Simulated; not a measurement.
**GeH+ (singlet): one geometry, many settings at distance Ge1–H2 = 1.252 Å**

Aim: run GeH+ (singlet) at one geometry under a spread of methods and options, and see what each costs and gives.

Program: an electronic-structure code, Gaussian basis. Level of theory: the settings change from run to run. These are calculated values, not measurements.

21 further runs of the same task are left out: 15 that didn't finish, 6 set aside as unsound or not needed.

## (1) What is computed

The geometry derives from a PBE0/def2-TZVP stationary point (not a proven minimum). One bond is set to the value named and the two fragments are kept rigid. No spin-orbit coupling is included. The filled d shell of Ge may be among the frozen orbitals whatever the setting's name suggests; the logs give the count.

2 atoms, charge 1, spin multiplicity 1.

Atoms are counted from 1 here; the program's logs count them from 0.

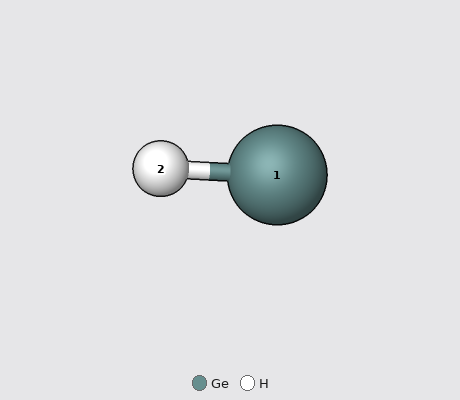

The structure; germanium teal, hydrogen white; atoms are numbered from 1 in the order of the file.

## (2) CCSDT/def2-SVPD

Input file in.yaml:

```yaml
crystal:
  periodic: [false, false, false]
  atoms:
    - {symbol: Ge, position_ang: [0.000000, 0.000000, 0.000000]}
    - {symbol: H, position_ang: [0.000000, 0.000000, 1.252000]}
basis:
  gaussian: {orbitals: def2-SVPD}
total_charge: 1
magnetization: {spin_polarized: false}
hamiltonian: {xc: {name: r2SCAN}}
correlation: {method: ccsdt, electrons: outside_noble_gas}
```

Started as:

```
$ dft run in.yaml --threads 1 --pin off --events-out ev --progress --plain --max-ram 2393MiB
```

The log of the run (excerpt; [...] marks lines left out):

```text
Functional definition: r2SCAN
  name "r2SCAN"
  cite "Furness, Kaplan, Ning, Perdew & Sun, J. Phys. Chem. Lett. 11, 8208 (2020) doi:10.1021/acs.jpclett.0c02405"
  cite "Furness, Kaplan, Ning, Perdew & Sun, J. Phys. Chem. Lett. 11, 9248 (2020) doi:10.1021/acs.jpclett.0c03077"
  parent r2scan
[...]
701 factors; integrals over basis functions are off by at most 1.6e-7 eV
[...]
mean field -56515.63689235 eV, -2076.9113481195 hartree, gradient 2.2e-6 eV, S^2 0.000000; 0 other end points of the search recorded, 0 dependent functions left out
14 core orbitals not correlated: weight in the atoms' cores, before any rotation towards them, 0.998 or more for the frozen orbitals, at most 0.001 for the correlated occupied ones
reference -56471.82109765 eV, -2075.3011473635 hartree; 2, 2 occupied and 30, 30 virtual orbitals, 701 factors
second order -1.53375365 eV of doubles, -0.07954172 eV of singles
cycle   1  -1.97544862 eV  change   -3.6e-1 eV  update   5.6e-2
[...]
cycle  11  -2.18594902 eV  change    4.5e-8 eV  update   1.3e-7
Total energy: -56474.00704667 eV, -2075.3814795084 hartree
```

Run time: 2.3 s. Hardware: 1 thread of Arm Neoverse V1, shared host.

From the report: correlation -2.1859 eV; T1 0.018; largest double amplitude 0.09. The orbitals are Kohn-Sham ones, so correlation energy and T1 don't compare with those on Hartree-Fock orbitals.

## (3) CASCI(4,4)/6-31G*

Input file in.yaml:

```yaml
crystal:
  periodic: [false, false, false]
  atoms:
    - {symbol: Ge, position_ang: [0.000000, 0.000000, 0.000000]}
    - {symbol: H, position_ang: [0.000000, 0.000000, 1.252000]}
basis:
  gaussian: {orbitals: "6-31G*"}
total_charge: 1
correlation: {active_space: {window: {electrons: 4, orbitals: 4}, fixed_orbitals: true}}
```

Launched as before.

The log of the run:

```text
Functional definition: HF
  name "HF"
  cite "Fock, Z. Phys. 61, 126 (1930) doi:10.1007/BF01340294"
  parent pbe
  exchange = exact_x
  correlation = 0
342 factors; integrals over basis functions are off by at most 4.3e-4 eV
mean field evaluation 1: about -56471.1953 eV, gradient 8.9e0 eV
mean field evaluation 2: about -56471.1951 eV, gradient 8.9e0 eV
mean field evaluation 4: about -56471.4154 eV, gradient 1.2e0 eV
mean field evaluation 8: about -56471.4182 eV, gradient 1.9e-6 eV
mean field -56471.41821460 eV, -2075.2863416846 hartree, gradient 2.4e-6 eV, S^2 0.000000; 0 other end points of the search recorded, 0 dependent functions left out
reference -56471.41821460 eV, -2075.2863416846 hartree; 16, 16 occupied and 21, 21 virtual orbitals, 342 factors
state -56471.79307085 eV, -2075.3001173976 hartree
Total energy: -56471.79307085 eV, -2075.3001173976 hartree
```

Wall time 0.3 s (1 thread of Arm Neoverse V1, shared host).

From the report: 10 determinants; active occupations 2.00, 1.95, 0.02, 0.02.

## (4) MRCISD+Q(relaxed)(6,4)/def2-SVP

Input file in.yaml:

```yaml
crystal:
  periodic: [false, false, false]
  atoms:
    - {symbol: Ge, position_ang: [0.000000, 0.000000, 0.000000]}
    - {symbol: H, position_ang: [0.000000, 0.000000, 1.252000]}
basis:
  gaussian: {orbitals: def2-SVP}
total_charge: 1
correlation: {method: fic_mrcisd_q_relaxed, electrons: valence, active_space: {window: {electrons: 6, orbitals: 4}, states: [{multiplicity: 1, weights: [1, 1]}]}}
```

Launched as before.

The log of the run (excerpt; [...] marks lines left out):

```text
Functional definition: HF
  name "HF"
  cite "Fock, Z. Phys. 61, 126 (1930) doi:10.1007/BF01340294"
  parent pbe
[...]
555 factors; integrals over basis functions are off by at most 9.0e-8 eV
[...]
mean field -56472.10744327 eV, -2075.3116703708 hartree, gradient 5.3e-6 eV, S^2 0.000000; 0 other end points of the search recorded, 0 dependent functions left out
reference -56472.10744327 eV, -2075.3116703708 hartree; 16, 16 occupied and 21, 21 virtual orbitals, 555 factors
state -56472.29756044 eV, -2075.3186570479 hartree
state -56468.48664395 eV, -2075.1786084503 hartree
contracted CI cycle   1: correlation 0.00000000 eV, 0.0000000000 hartree, residual 2.89e1 eV
contracted CI cycle   2: correlation -4.59217754 eV, -0.1687594118 hartree, residual 5.06e0 eV
contracted CI cycle   3: correlation -4.86565984 eV, -0.1788097010 hartree, residual 1.50e0 eV
[...]
contracted CI cycle   2: correlation -4.75947059 eV, -0.1749073181 hartree, residual 4.66e0 eV
contracted CI cycle   3: correlation -4.99610825 eV, -0.1836035918 hartree, residual 1.35e0 eV
contracted CI cycle   4: correlation -5.01909195 eV, -0.1844482272 hartree, residual 3.98e-1 eV
contracted CI cycle   5: correlation -5.02126235 eV, -0.1845279879 hartree, residual 1.55e-1 eV
contracted CI cycle   6: correlation -5.02151963 eV, -0.1845374426 hartree, residual 6.24e-2 eV
contracted CI cycle   7: correlation -5.02156101 eV, -0.1845389635 hartree, residual 2.17e-2 eV
contracted CI cycle   8: correlation -5.02156583 eV, -0.1845391407 hartree, residual 6.02e-3 eV
contracted CI cycle   9: correlation -5.02156623 eV, -0.1845391552 hartree, residual 1.87e-3 eV
contracted CI cycle  10: correlation -5.02156626 eV, -0.1845391565 hartree, residual 5.33e-4 eV
state -56468.48664395 eV, -2075.1786084503 hartree; corrected -56473.82769520 eV, -2075.3748884632 hartree
Total energy: -56475.65390951 eV, -2075.4420006012 hartree
```

Wall time 1.5 s (1 thread of Arm Neoverse V1, shared host).

From the report: 8 determinants; active occupations (of the averaged states) 2.00, 1.99, 1.49, 0.51.

## (5) HF/x2c-TZVPPall

Input file in.yaml:

```yaml
crystal:
  periodic: [false, false, false]
  atoms:
    - {symbol: Ge, position_ang: [0.000000, 0.000000, 0.000000]}
    - {symbol: H, position_ang: [0.000000, 0.000000, 1.252000]}
basis:
  gaussian: {orbitals: x2c-TZVPPall}
total_charge: 1
magnetization: {spin_polarized: false}
hamiltonian: {xc: hf, pseudopotentials: {relativity: scalar}}
output: {forces: true, orbitals: {seedname: orbitals}}
```

Launched as before.

The log of the run:

```text
Functional definition: HF
  name "HF"
  cite "Fock, Z. Phys. 61, 126 (1930) doi:10.1007/BF01340294"
  parent pbe
  exchange = exact_x
  correlation = 0
540 factors; their error is unknown
mean field evaluation 1: about -57070.0310 eV, gradient 1.1e1 eV
mean field evaluation 2: about -57070.2871 eV, gradient 5.1e0 eV
mean field evaluation 4: about -57070.3129 eV, gradient 2.0e-1 eV
mean field evaluation 8: about -57070.8937 eV, gradient 1.0e-2 eV
mean field -57070.89373506 eV, -2097.3166607224 hartree, gradient 4.8e-5 eV, S^2 0.000000; 0 other end points of the search recorded, 0 dependent functions left out
the calculation of the forces begins
reference -57070.89373506 eV, -2097.3166607224 hartree; 16, 16 occupied and 46, 46 virtual orbitals, 540 factors
Total energy: -57070.89373506 eV, -2097.3166607224 hartree
Relativity: scalar
Atom 0 at     0.000000     0.000000     0.000000 Å, force     0.000000    -0.000000   -10.428838 eV/Å
Atom 1 at     0.000000     0.000000     1.252000 Å, force    -0.000000     0.000000    10.428838 eV/Å
Dipole moment:     0.000000     0.000000     0.206853 e Å
```

It took 0.48 s on 1 thread of Arm Neoverse V1, shared host.

## (6) MP2 on UHF/def2-SVP

Input file in.yaml:

```yaml
crystal:
  periodic: [false, false, false]
  atoms:
    - {symbol: Ge, position_ang: [0.000000, 0.000000, 0.000000]}
    - {symbol: H, position_ang: [0.000000, 0.000000, 1.252000]}
basis:
  gaussian: {orbitals: def2-SVP}
total_charge: 1
magnetization: {spin_polarized: true, initial_magnetization: 0}
correlation: {method: mp2, electrons: all}
accuracy: high
output: {forces: true}
```

Launched as before.

The log of the run (excerpt; [...] marks lines left out):

```text
Functional definition: HF
  name "HF"
  cite "Fock, Z. Phys. 61, 126 (1930) doi:10.1007/BF01340294"
  parent pbe
[...]
593 factors; integrals over basis functions are off by at most 4.6e-9 eV
[...]
mean field -56472.10744335 eV, -2075.3116703739 hartree, gradient 2.3e-8 eV, S^2 0.000000; 4 other end points of the search recorded, 0 dependent functions left out
reference -56472.10744335 eV, -2075.3116703739 hartree; 16, 16 occupied and 21, 21 virtual orbitals, 593 factors
second order -6.06337308 eV of doubles, -0.00000000 eV of singles
[...]
Total energy: -56478.17081643 eV, -2075.5344952246 hartree
Atom 0 at     0.000000     0.000000     0.000000 Å, force     0.000000    -0.000000   -10.683911 eV/Å
Atom 1 at     0.000000     0.000000     1.252000 Å, force    -0.000000     0.000000    10.683911 eV/Å
Dipole moment:     0.000000    -0.000000     0.214601 e Å
```

Run time: 1.3 s. Hardware: 1 thread of Arm Neoverse V1, shared host.

From the report: ⟨S²⟩ of the determinant 0.000 (pure singlet: 0.00).

## (7) CISDT/def2-SVPD

Input file in.yaml:

```yaml
crystal:
  periodic: [false, false, false]
  atoms:
    - {symbol: Ge, position_ang: [0.000000, 0.000000, 0.000000]}
    - {symbol: H, position_ang: [0.000000, 0.000000, 1.252000]}
basis:
  gaussian: {orbitals: def2-SVPD}
total_charge: 1
correlation: {active_space: {ras: {orbitals: [2, 0, 30], electrons: 4, max_holes: 3, max_particles: 3}, fixed_orbitals: true}}
```

Same command.

The log of the run:

```text
Functional definition: HF
  name "HF"
  cite "Fock, Z. Phys. 61, 126 (1930) doi:10.1007/BF01340294"
  parent pbe
  exchange = exact_x
  correlation = 0
450 factors; integrals over basis functions are off by at most 1.1e-3 eV
mean field evaluation 1: about -56471.8897 eV, gradient 9.1e0 eV
mean field evaluation 2: about -56471.8904 eV, gradient 9.1e0 eV
mean field evaluation 4: about -56472.1310 eV, gradient 1.1e0 eV
mean field evaluation 8: about -56472.1330 eV, gradient 2.7e-6 eV
mean field -56472.13301347 eV, -2075.3126100586 hartree, gradient 6.8e-7 eV, S^2 0.000000; 0 other end points of the search recorded, 0 dependent functions left out
reference -56472.13301347 eV, -2075.3126100586 hartree; 16, 16 occupied and 30, 30 virtual orbitals, 450 factors
state -56474.17622449 eV, -2075.3876966783 hartree
Total energy: -56474.17622449 eV, -2075.3876966783 hartree
```

Run time: 0.84 s. Hardware: 1 thread of Arm Neoverse V1, shared host.

From the report: 15,127 determinants.

## (8) CCSD/x2c-TZVPPall

Input file in.yaml:

```yaml
crystal:
  periodic: [false, false, false]
  atoms:
    - {symbol: Ge, position_ang: [0.000000, 0.000000, 0.000000]}
    - {symbol: H, position_ang: [0.000000, 0.000000, 1.252000]}
basis:
  gaussian: {orbitals: x2c-TZVPPall}
total_charge: 1
magnetization: {spin_polarized: false}
hamiltonian: {xc: {name: PBE0}}
correlation: {method: ccsd, electrons: outside_noble_gas}
output: {forces: true}
```

Launched as before.

The log of the run (excerpt; [...] marks lines left out):

```text
Functional definition: PBE0
  name "PBE0"
  cite "Adamo & Barone, J. Chem. Phys. 110, 6158 (1999) doi:10.1063/1.478522"
  cite "Perdew, Burke & Ernzerhof, Phys. Rev. Lett. 77, 3865 (1996) doi:10.1103/PhysRevLett.77.3865"
  parent pbe
[...]
396 factors; integrals over basis functions are off by at most 1.5e-3 eV
[...]
mean field -57109.44448980 eV, -2098.7333748283 hartree, gradient 4.1e-7 eV, S^2 0.000000; 0 other end points of the search recorded, 0 dependent functions left out
14 core orbitals not correlated: weight in the atoms' cores, before any rotation towards them, 0.998 or more for the frozen orbitals, at most 0.001 for the correlated occupied ones
reference -57070.59529700 eV, -2097.3056933259 hartree; 2, 2 occupied and 46, 46 virtual orbitals, 396 factors
second order -1.76122412 eV of doubles, -0.08125977 eV of singles
cycle   1  -2.16095801 eV  change   -3.2e-1 eV  update   5.0e-2
[...]
cycle   9  -2.32268581 eV  change    1.0e-6 eV  update   9.9e-7
[...]
Total energy: -57072.91798281 eV, -2097.3910504550 hartree
Relativity: scalar
Atom 0 at     0.000000     0.000000     0.000000 Å, force     0.000000     0.000000   -10.528215 eV/Å
Atom 1 at     0.000000     0.000000     1.252000 Å, force    -0.000000    -0.000000    10.528215 eV/Å
Dipole moment:     0.000000     0.000000     0.178244 e Å
```

It took 2.1 s on 1 thread of Arm Neoverse V1, shared host.

From the report: correlation -2.3227 eV; T1 0.016; largest double amplitude 0.08. The orbitals are Kohn-Sham ones, so correlation energy and T1 don't compare with those on Hartree-Fock orbitals.

## (9) CISD/6-31G*

Input file in.yaml:

```yaml
crystal:
  periodic: [false, false, false]
  atoms:
    - {symbol: Ge, position_ang: [0.000000, 0.000000, 0.000000]}
    - {symbol: H, position_ang: [0.000000, 0.000000, 1.252000]}
basis:
  gaussian: {orbitals: "6-31G*", point_charges: [{charge: -0.50, position_ang: [3.067, 0.164, -0.370]}]}
total_charge: 1
correlation: {active_space: {ras: {orbitals: [16, 0, 21], electrons: 32, max_holes: 2, max_particles: 2}, fixed_orbitals: true}}
```

The command is unchanged.

The log of the run:

```text
Functional definition: HF
  name "HF"
  cite "Fock, Z. Phys. 61, 126 (1930) doi:10.1007/BF01340294"
  parent pbe
  exchange = exact_x
  correlation = 0
342 factors; integrals over basis functions are off by at most 4.3e-4 eV
mean field evaluation 1: about -56473.6416 eV, gradient 8.9e0 eV
mean field evaluation 2: about -56473.6414 eV, gradient 8.9e0 eV
mean field evaluation 4: about -56473.8658 eV, gradient 1.2e0 eV
mean field evaluation 8: about -56473.8688 eV, gradient 1.6e-6 eV
mean field -56473.86881838 eV, -2075.3763997123 hartree, gradient 2.7e-6 eV, S^2 0.000000; 0 other end points of the search recorded, 0 dependent functions left out
reference -56473.86881838 eV, -2075.3763997123 hartree; 16, 16 occupied and 21, 21 virtual orbitals, 342 factors
state -56480.73287382 eV, -2075.6286490969 hartree
Total energy: -56480.73287382 eV, -2075.6286490969 hartree
```

Run time: 8.5 s. Hardware: 1 thread of Arm Neoverse V1, shared host.

From the report: 163,969 determinants.

## (10) BCCD(T) on RHF/STO-3G

Input file in.yaml:

```yaml
crystal:
  periodic: [false, false, false]
  atoms:
    - {symbol: Ge, position_ang: [0.000000, 0.000000, 0.000000]}
    - {symbol: H, position_ang: [0.000000, 0.000000, 1.252000]}
basis:
  gaussian: {orbitals: STO-3G}
total_charge: 1
magnetization: {spin_polarized: false}
correlation: {method: bccd_t, electrons: outside_noble_gas}
scf: {lower_state_search: off}
```

Launched as before.

The log of the run (excerpt; [...] marks lines left out):

```text
Functional definition: HF
  name "HF"
  cite "Fock, Z. Phys. 61, 126 (1930) doi:10.1007/BF01340294"
  parent pbe
[...]
185 factors; integrals over basis functions are off by at most 1.8e-5 eV
[...]
mean field -55838.68145787 eV, -2052.0336947592 hartree, gradient 2.4e-7 eV, S^2 0.000000; 0 other end points of the search recorded, 0 dependent functions left out
14 core orbitals not correlated: weight in the atoms' cores, before any rotation towards them, 0.853 or more for the frozen orbitals, at most 0.112 for the correlated occupied ones
reference -55838.68145787 eV, -2052.0336947592 hartree; 2, 2 occupied and 3, 3 virtual orbitals, 185 factors
second order -0.62274809 eV of doubles, -0.00000000 eV of singles
cycle   1  -0.85558697 eV  change   -2.3e-1 eV  update   5.6e-2
[...]
cycle   7  -1.02374287 eV  change    4.9e-7 eV  update   1.8e-6
perturbative correction -0.00180472 eV, -0.0000663221 hartree
Total energy: -55839.70700546 eV, -2052.0713829377 hartree
Checks for a lower state left out: stability, starts, cluster_reference, orbital_swaps, neighbouring_geometries, increment
```

Wall time 0.15 s (1 thread of Arm Neoverse V1, shared host).

From the report: correlation -1.0255 eV; largest double amplitude 0.12.

## (11) All runs side by side

```
                                                   level         correlated  functions  energy (eV)    time
                    CCSDT/def2-SVPD (on r2SCAN orbitals)  outside noble gas         46  -56474.0070   2.3 s
                                       CASCI(4,4)/6-31G*                            37  -56471.7931   0.3 s
MRCISD+Q(relaxed)(6,4)/def2-SVP (mean of several states)            valence         37  -56475.6539   1.5 s
                        HF/x2c-TZVPPall (relativity set)                            62  -57070.8937  0.48 s
                                     MP2 on UHF/def2-SVP                all         37  -56478.1708   1.3 s
                                         CISDT/def2-SVPD  outside noble gas         46  -56474.1762  0.84 s
                    CCSD/x2c-TZVPPall (on PBE0 orbitals)  outside noble gas         62  -57072.9180   2.1 s
                     CISD/6-31G* (beside a point charge)                all         37  -56480.7329   8.5 s
                                   BCCD(T) on RHF/STO-3G  outside noble gas         19  -55839.7070  0.15 s
```

## (12) Summary of results

| quantity | value |
| --- | --- |
| runs | 9 |
| quickest | BCCD(T) on RHF/STO-3G, 0.15 s |
| slowest | CISD/6-31G* (beside a point charge), 8.5 s |

Total energies in different bases, with other cores or another treatment of relativity can't be set against each other. CISD/6-31G* (beside a point charge) took 57 times as long as BCCD(T) on RHF/STO-3G; the jobs differ in more than the method.
